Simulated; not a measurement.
# How BP expands on heating

BP, cubic, space group F4̄3m (No. 216), a = 4.575 Å. Computed with RPBE phonons from the program in the quasi-harmonic approximation.

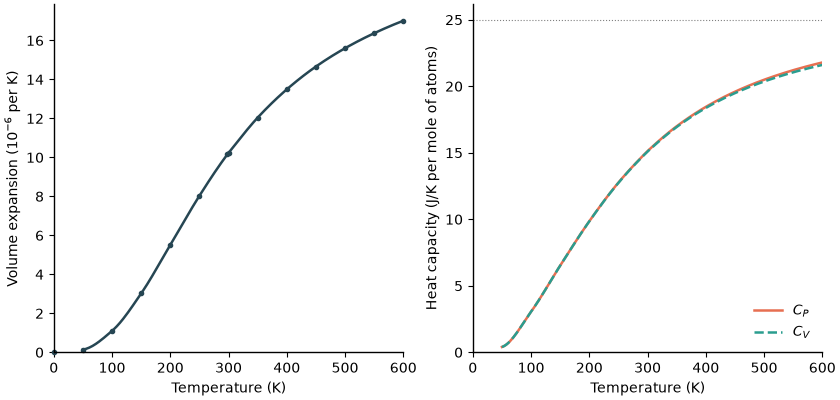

At 300 K the volume grows by 10.2 × 10⁻⁶ per kelvin, which is 3.4 × 10⁻⁶ for a length. At 600 K the heat capacity at constant pressure exceeds that at constant volume by 0.2 J/K per mole of atoms. The quasi-harmonic approximation behind this lets the phonons depend on the volume and on nothing else, which fails near melting.

Measured cost: 5.7 min on 4 threads of Arm Neoverse V1, shared host (DFPT phonons and thermal expansion, RPBE, BP, 2 atoms, k-mesh 12×12×12, cutoff 487.2 eV, q-mesh 4×4×4).
